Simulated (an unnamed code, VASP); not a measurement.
# HfS2 in two plane-wave programs, part 2 of 2

Wanted: the spread between two codes on one cell, functional and k mesh.

VASP 6.6.1 and the unnamed code.

So far. Step 4 (Differences): The forces differ by 46 meV/Å r.m.s., which is 66.4 % of the r.m.s. force of 0.07 eV/Å (both taken over all components).

### Step 6. The unnamed code: single point, RPBE

Level of this step: the unnamed code beside VASP: Kohn-Sham DFT, plane waves, RPBE (unnamed code).

With cell and atoms fixed, the geometry can't cause a difference; cores, projectors, grids and the points listed under the comparison can.

input.yaml

```yaml
crystal:
  lattice:
    - [3.63966418, 0.0, 0.0]
    - [-1.81983209, 3.152041641, 0.0]
    - [0.0, 0.0, 23.9143686843]
  atoms:
    - { symbol: S, position: [0.333333333, 0.666666667, 0.686381016] }
    - { symbol: S, position: [0.666666667, 0.333333333, 0.566837563] }
    - { symbol: S, position: [0.333333333, 0.666666667, 0.433162437] }
    - { symbol: S, position: [0.666666667, 0.333333333, 0.313618984] }
    - { symbol: Hf, position: [0.0, 0.0, 0.62660929] }
    - { symbol: Hf, position: [0.0, 0.0, 0.37339071] }
hamiltonian:
  xc: rpbe
  pseudopotentials: { kind: paw }
kpoints:
  mp_grid: { grid: [9, 9, 1] }
scf:
  occupations: { method: gaussian, width: 0.05 }
  n_extra_bands: 5
efield:
  axis: 3
  dipole_correction: true
  ramp_width: 0.04
output:
  forces: true
  eigenvalues: true
```

The run is started by

```bash
$ dft run input.yaml --threads 4 --pin off --max-ram 9216MiB --backend cpu --events-out ev --progress --plain --runs-dir out
```

Numbers of over 12 decimals in the logs are rounded to 6 here.

Log:

```text
[...]
Crystal: 6 atoms, lattice volume = 274.355 Å³
Basis set: ecut = 420 eV, 5275 PW (Γ), exchange–correlation on 50×50×320 points (8 copies of the dense FFT grid, shifted against one another)
Bands: 43, of which v1, the nominal top of the filled ones, is band 38 counted from 1 (37 counted from 0)
Symmetry: 6 space group operations
[...]
k-point 0: bands = [... 34 lower, 1.1124, 1.1124, 1.1559, 1.1559, 3.2737, 3.2737, 3.2882, 3.2882, ... 1 higher]
  k-point 1: bands = [... 34 lower, 0.4157, 0.7893, 0.8444, 0.9063, 3.2820, 3.3024, 3.6854, 3.6979, ... 1 higher]
  k-point 2: bands = [... 34 lower, 0.3011, 0.3657, 0.5962, 0.8813, 2.9981, 3.0342, 4.3955, 4.4121, ... 1 higher]
  k-point 11: bands = [... 34 lower, -0.6856, -0.6071, -0.6071, -0.4969, 3.9555, 4.0320, 4.8084, 4.8084, ... 1 higher]
[key lines of the parts left out:]
SCF converged after 8 iterations
Free energy (F): -35099.171049 eV
Fermi energy:    1.839362 eV
Dipole field:    D = -0.000001 V/Å  (p = -0.000001 e·Å, saw-weighted, corrected)
Work function:   Φ+ = 5.6438 eV   Φ− = 5.6437 eV
```

It took 3.7 s on 4 threads of Arm Neoverse V2, shared host; peak memory 0.62 GiB; 13 s of CPU time.

### Step 7. VASP: single point, RPBE

The same cell, functional, mesh and smearing now go to VASP, with its own data sets and cutoff.

INCAR

```
SYSTEM = HfS2
PREC = Normal
ENCUT = 350
EDIFF = 1E-06
NELM = 120
ISMEAR = 0
SIGMA = 0.05
LREAL = .FALSE.
ALGO = Normal
GGA = RP
NBANDS = 22
LORBIT = 11
LWAVE = .FALSE.
LCHARG = .FALSE.
KPAR = 4
IDIPOL = 3
LDIPOL = .TRUE.
DIPOL = 0.5 0.5 0.5
LVHAR = .TRUE.
LVACPOTAV = .TRUE.
```

POSCAR

```
HfS2
1.0
    3.6396641800      0.0000000000      0.0000000000
   -1.8198320900      3.1520416410      0.0000000000
    0.0000000000      0.0000000000     23.9143686843
S Hf
4 2
Direct
    0.3333333330      0.6666666670      0.6863810160
    0.6666666670      0.3333333330      0.5668375630
    0.3333333330      0.6666666670      0.4331624370
    0.6666666670      0.3333333330      0.3136189840
    0.0000000000      0.0000000000      0.6266092900
    0.0000000000      0.0000000000      0.3733907100
```

KPOINTS

```
Automatic mesh
0
Gamma
9 9 1
0 0 0
```

The projector-augmented-wave data sets are S and Hf (PBE family, release 64).

The run is started by

```bash
$ mpirun -np 4 vasp_std
```

Log:

```text
[banner, memory and clock lines left out]
running    4 mpi-ranks, on    1 nodes
[...]
|                                                                             |
|               ----> ADVICE to this user running VASP <----                  |
|                                                                             |
|     You enforced a specific xc type in the INCAR file but a different       |
|     [... a line on the potential file left out ...]
|     I HOPE YOU KNOW WHAT YOU ARE DOING!                                     |
|                                                                             |

 LDA part: xc-table for (Slater+PW92), standard interpolation
 POSCAR, INCAR and KPOINTS ok, starting setup
[...]
entering main loop
       N       E                     dE             d eps       ncg     rms          rms(c)
DAV:   1     0.183281886682E+03    0.18328E+03   -0.94733E+03   528   0.820E+02
DAV:   2    -0.235215740171E+02   -0.20680E+03   -0.19812E+03   824   0.186E+02
DAV:   3    -0.469739634105E+02   -0.23452E+02   -0.23192E+02   666   0.723E+01
DAV:   4    -0.476709366289E+02   -0.69697E+00   -0.69331E+00   698   0.147E+01
[...]
DAV:  22    -0.438902191457E+02   -0.78067E-05   -0.45546E-07   384   0.233E-03    0.476E-03
DAV:  23    -0.438902240495E+02   -0.49039E-05   -0.58074E-07   398   0.298E-03    0.255E-03
DAV:  24    -0.438902242251E+02   -0.17556E-06   -0.65993E-08   282   0.126E-03
 [... a notice as in an earlier step ...]

   1 F= -.43890224E+02 E0= -.43890224E+02  d E =-.862368E-14
```

Hardware: 4 MPI ranks of AMD EPYC 7R43 (Zen 3), shared host.

OUTCAR, selected parts (step 7):

```text
  Total        2.3559936      2.3559936      2.6807902      0.0000000     -0.0000000      0.0000000
  in kB       13.7585450     13.7585450     15.6552940      0.0000000     -0.0000000      0.0000000
  external PRESSURE =      14.3907947 kB  Pullay stress =       0.0000000 kB

 POSITION                                       TOTAL-FORCE (eV/Angst)
 -----------------------------------------------------------------------------------
     -0.00000      2.10136     16.41437        -0.000000      0.000000      0.361170
      1.81983      1.05068     13.55556         0.000000     -0.000000     -0.212795
     -0.00000      2.10136     10.35881        -0.000000      0.000000      0.212795
      1.81983      1.05068      7.50000         0.000000     -0.000000     -0.361170
      0.00000      0.00000     14.98497         0.000000      0.000000      0.030864
      0.00000      0.00000      8.92940         0.000000     -0.000000     -0.030864
 -----------------------------------------------------------------------------------
    total drift:                               -0.000000     -0.000000     -0.000000

  FREE ENERGIE OF THE ION-ELECTRON SYSTEM (eV)
  ---------------------------------------------------
  free  energy   TOTEN  =       -43.8902242251 eV

  energy  without entropy=      -43.8902242251  energy(sigma->0) =      -43.89022423

[... 2 parts as in an earlier step ...]

[... 1 further part left out ...]
[key lines of the parts left out:]
E-fermi :  -1.3627
```

### Step 8. Differences

What differs besides the data sets and the points named for the pairs above, as far as they apply: the unnamed code makes its cores anew for this functional, VASP keeps those of its PBE data sets. Total energies have different zeros and are not compared.

The two programs side by side:

```csv
quantity,unnamed code,VASP,difference
gap on the k mesh (eV),1.369,1.351,+0.018
```

Forces (eV/Å; atoms numbered as in POSCAR):

```csv
atom,"unnamed code x, y, z","VASP x, y, z"
S1,"0.000, 0.000, 0.475","0.000, 0.000, 0.361"
S2,"0.000, 0.000, -0.324","0.000, 0.000, -0.213"
S3,"0.000, 0.000, 0.324","0.000, 0.000, 0.213"
S4,"0.000, 0.000, -0.475","0.000, 0.000, -0.361"
Hf5,"0.000, 0.000, 0.030","0.000, 0.000, 0.031"
Hf6,"0.000, 0.000, -0.030","0.000, 0.000, -0.031"
```

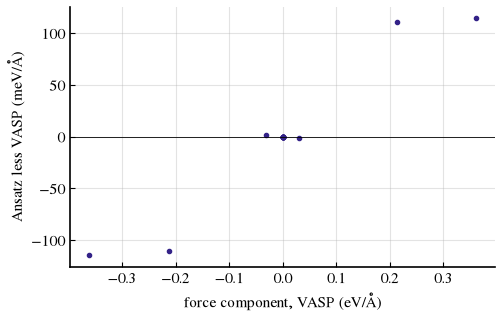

Difference of the force components against their size.

The forces differ by 53 meV/Å r.m.s., which is 37.9 % of the r.m.s. force of 0.14 eV/Å (both taken over all components).

### Step 9. Looking for the cause

The difference is large enough to ask for its cause, so further runs change the set-up of one program at a time, as the table lists.

| run | r.m.s. force difference (meV/Å) |
| --- | --- |
| as above | 53 |
| cores kept as stored, as VASP does | 52 |
| unnamed code's larger PAW set (cutoff 620 eV) | 56 |
| norm-conserving potentials (cutoff 789 eV) | 26 |

Wall times of the further runs, in the table's order: the unnamed code 3.5 s, the unnamed code 9.1 s and the unnamed code 8.2 s, on 4 threads of Arm Neoverse V2, shared host.

### Step 10. The unnamed code: single point, PBE, spin-orbit coupling

With cell and atoms fixed, the geometry can't cause a difference; cores, projectors, grids and the points listed under the comparison can.

input.yaml: that of step 6 with these lines changed.

```diff
@@ -13,4 +13,7 @@
 hamiltonian:
-  xc: rpbe
-  pseudopotentials: { kind: paw }
+  xc: pbe
+  pseudopotentials: { kind: paw_fr }
+magnetization:
+  noncollinear: true
+  spin_orbit: true
 kpoints:
@@ -19,3 +22,3 @@
   occupations: { method: gaussian, width: 0.05 }
-  n_extra_bands: 5
+  n_extra_bands: 10
 efield:
@@ -27 +30,5 @@
   eigenvalues: true
+  write_density: true
+  write_potential: true
+  elf: true
+  volumetric_format: npy
```

The run is started by

```bash
$ dft run input.yaml --threads 4 --pin off --max-ram 9216MiB --backend cpu --events-out ev --progress --plain --runs-dir out
```

Log:

```text
[...]
non-collinear run that drives no moment, with spin-orbit: no starting moment large enough to seed its density (crystal.atoms[].spin), no starting occupations that ask for one, no magnetisation constraint and no magnetic field, so the semilocal B_xc is pinned to zero
Crystal: 6 atoms, lattice volume = 274.355 Å³
[...]
k-point 1: bands = [... 72 lower, 0.7551, 0.7551, 0.8644, 0.8644, 3.1444, 3.1444, 3.1630, 3.1631, ... 6 higher]
  k-point 2: bands = [... 72 lower, 0.5280, 0.5280, 0.8157, 0.8157, 2.8613, 2.8613, 2.8980, 2.8980, ... 6 higher]
  k-point 11: bands = [... 72 lower, -0.6684, -0.6683, -0.5591, -0.5591, 3.8019, 3.8019, 3.8799, 3.8799, ... 6 higher]
[key lines of the parts left out:]
SCF converged after 11 iterations
Magnetization: |M| = 0.0000 μB,  M = (+0.0000, +0.0000, +0.0000) μB
Free energy (F): -35097.661029 eV
Fermi energy:    1.772878 eV
Dipole field:    D = 0.000095 V/Å  (p = 0.000143 e·Å, saw-weighted, corrected)
Work function:   Φ+ = 5.6951 eV   Φ− = 5.6973 eV
```

It took 36 s on 4 threads; peak memory 2.2 GiB.

### Step 11. VASP: single point, PBE, spin-orbit coupling

The same cell, functional, mesh and smearing now go to VASP, with its own data sets and cutoff.

INCAR: that of step 7 with these lines changed.

```diff
@@ -9,4 +9,10 @@
 ALGO = Normal
-GGA = RP
-NBANDS = 22
+GGA = PE
+LNONCOLLINEAR = .TRUE.
+MAGMOM = 0 0 0 0 0 0 0 0 0 0 0 0 0 0 0 0 0 0
+NBANDS = 44
+GGA_COMPAT = .FALSE.
+LASPH = .TRUE.
+LSORBIT = .TRUE.
+LMAXMIX = 4
 LORBIT = 11
```

POSCAR is that of step 7.

KPOINTS is that of step 7.

The run is started by

```bash
$ mpirun -np 4 vasp_ncl
```

Log:

```text
[... set-up lines as in an earlier step ...]
 entering main loop
       N       E                     dE             d eps       ncg     rms          rms(c)
DAV:   1     0.178978794753E+03    0.17898E+03   -0.93986E+03  1104   0.821E+02
DAV:   2    -0.239643865117E+02   -0.20294E+03   -0.19596E+03  1504   0.192E+02
DAV:   3    -0.489567462298E+02   -0.24992E+02   -0.24709E+02  1280   0.744E+01
DAV:   4    -0.497930677240E+02   -0.83632E+00   -0.83189E+00  1408   0.158E+01
[...]
DAV:  24    -0.460540739633E+02   -0.10970E-05   -0.70201E-08   544   0.115E-03    0.125E-03
DAV:  25    -0.460540762146E+02   -0.22512E-05   -0.12660E-07   668   0.109E-03    0.121E-04
DAV:  26    -0.460540765858E+02   -0.37126E-06   -0.27012E-08   548   0.592E-04
 [... a notice as in an earlier step ...]

   1 F= -.46054077E+02 E0= -.46054077E+02  d E =-.359910E-14  mag=    -0.0000     0.0000     0.0000
```

From OUTCAR (step 11):

```text
  Total        0.3235185      0.3235185      1.1539719     -0.0000000     -0.0000000      0.0000000
  in kB        1.8892853      1.8892853      6.7389718     -0.0000000     -0.0000000      0.0000000
  external PRESSURE =       3.5058475 kB  Pullay stress =       0.0000000 kB

 POSITION                                       TOTAL-FORCE (eV/Angst)
 -----------------------------------------------------------------------------------
     -0.00000      2.10136     16.41437         0.000000      0.000000      0.160744
      1.81983      1.05068     13.55556        -0.000000     -0.000000     -0.109629
     -0.00000      2.10136     10.35881        -0.000000      0.000000      0.109629
      1.81983      1.05068      7.50000         0.000000     -0.000000     -0.160744
      0.00000      0.00000     14.98497         0.000000     -0.000000      0.018582
      0.00000      0.00000      8.92940         0.000000      0.000000     -0.018582
 -----------------------------------------------------------------------------------
    total drift:                               -0.000000      0.000000     -0.000000

  FREE ENERGIE OF THE ION-ELECTRON SYSTEM (eV)
  ---------------------------------------------------
  free  energy   TOTEN  =       -46.0540765858 eV

  energy  without entropy=      -46.0540765858  energy(sigma->0) =      -46.05407659

 magnetization (x)
# of ion       s       p       d       tot
------------------------------------------
    1       -0.000   0.000   0.000  -0.000
    2        0.000  -0.000   0.000  -0.000
    3        0.000  -0.000   0.000  -0.000
    4       -0.000   0.000   0.000  -0.000
    5        0.000   0.000   0.000   0.000
    6        0.000   0.000  -0.000  -0.000
--------------------------------------------------
tot          0.000  -0.000  -0.000  -0.000

 magnetization (y)
# of ion       s       p       d       tot
------------------------------------------
    1       -0.000   0.000   0.000   0.000
    2        0.000  -0.000   0.000  -0.000
    3        0.000  -0.000   0.000  -0.000
    4        0.000  -0.000   0.000  -0.000
    5        0.000  -0.000   0.000  -0.000
    6        0.000  -0.000   0.000  -0.000
--------------------------------------------------
tot          0.000  -0.000   0.000  -0.000

 magnetization (z)
# of ion       s       p       d       tot
------------------------------------------
    1        0.000   0.000   0.000   0.000
    2        0.000   0.000   0.000   0.000
    3        0.000   0.000   0.000   0.000
    4        0.000   0.000   0.000   0.000
    5        0.000   0.000   0.000   0.000
    6        0.000   0.000   0.000   0.000
--------------------------------------------------
tot          0.000   0.000   0.000   0.000

[... 1 part as in an earlier step ...]

[... 2 further parts left out ...]
[key lines of the parts left out:]
E-fermi :  -1.3574
```

### Step 12. Comparison

What differs besides the data sets and the points named for the pairs above, as far as they apply: spin-orbit coupling enters by fully relativistic files in the unnamed code and inside the spheres in VASP; the data sets hold 76 valence electrons in the unnamed code (fully relativistic PAW (standard-fr) files) and 32 in VASP. Total energies have different zeros and are not compared.

The two programs side by side:

```
              quantity  unnamed  VASP  difference
gap on the k mesh (eV)   1.232  1.227      +0.005
```

Forces (eV/Å; atoms numbered as in POSCAR):

| atom | unnamed code x, y, z | VASP x, y, z |
| --- | --- | --- |
| S1 | 0.000, 0.000, 0.255 | 0.000, 0.000, 0.161 |
| S2 | 0.000, 0.000, -0.202 | 0.000, 0.000, -0.110 |
| S3 | 0.000, 0.000, 0.202 | 0.000, 0.000, 0.110 |
| S4 | 0.000, 0.000, -0.255 | 0.000, 0.000, -0.161 |
| Hf5 | 0.000, 0.000, 0.018 | 0.000, 0.000, 0.019 |
| Hf6 | 0.000, 0.000, -0.017 | 0.000, 0.000, -0.019 |

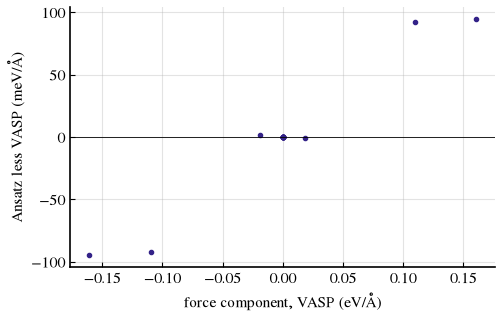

Difference of the force components against their size.

The forces differ by 44 meV/Å r.m.s., which is 67.5 % of the r.m.s. force of 0.07 eV/Å (both taken over all components).

### Step 13. Further runs

The difference is large enough to ask for its cause, so further runs change the set-up of one program at a time, as the table lists.

```csv
run,r.m.s. force difference (meV/Å)
as above,44
The unnamed code's larger PAW set (cutoff 620 eV),47
norm-conserving potentials (cutoff 789 eV),40
```

Wall times of the further runs, in the table's order: the unnamed code 88 s and the unnamed code 52 s, on 4 threads of Arm Neoverse V2, shared host.

### Step 14. What came out

| Quantity | Value |
| --- | --- |
| r.m.s. force difference (single point, PBE) | 46 meV/Å |
| r.m.s. force difference (single point, RPBE) | 53 meV/Å |
| r.m.s. force difference (single point, PBE, spin-orbit coupling) | 44 meV/Å |

In words: The r.m.s. force difference is 53 meV/Å (single point, RPBE), beyond the 12 meV/Å picked in this series as the mark of a large difference. For single point, PBE: no further run halves the r.m.s. force difference; only the unnamed code's side was varied, and the unnamed code's runs with other potentials lie closer to each other than to VASP, which for this quantity points to VASP's side; this was not tested here. For single point, RPBE: with norm-conserving potentials (cutoff 789 eV) the r.m.s. force difference shrinks in size, from 53 to 26 meV/Å. For single point, PBE, spin-orbit coupling: no further run halves the r.m.s. force difference; only the unnamed code's side was varied, and the unnamed code's runs with other potentials lie closer to each other than to VASP, which for this quantity points to VASP's side; this was not tested here. 4 further runs on this material are not shown. How closely two codes agree says nothing of how well the functional describes the real material.

[Lines on the potential files, build, host, timing and source positions are cut from VASP's logs without a mark.]

[Logs are printed without paths, hosts, clocks, repeated set-up lines and the standing remarks that a program may print on its own settings, such as how far it seeks lower states.]

[Hosts, paths, dates, database ids (printed as entryN), source tags and the programs' standing remarks are cut or masked in the printed files.]
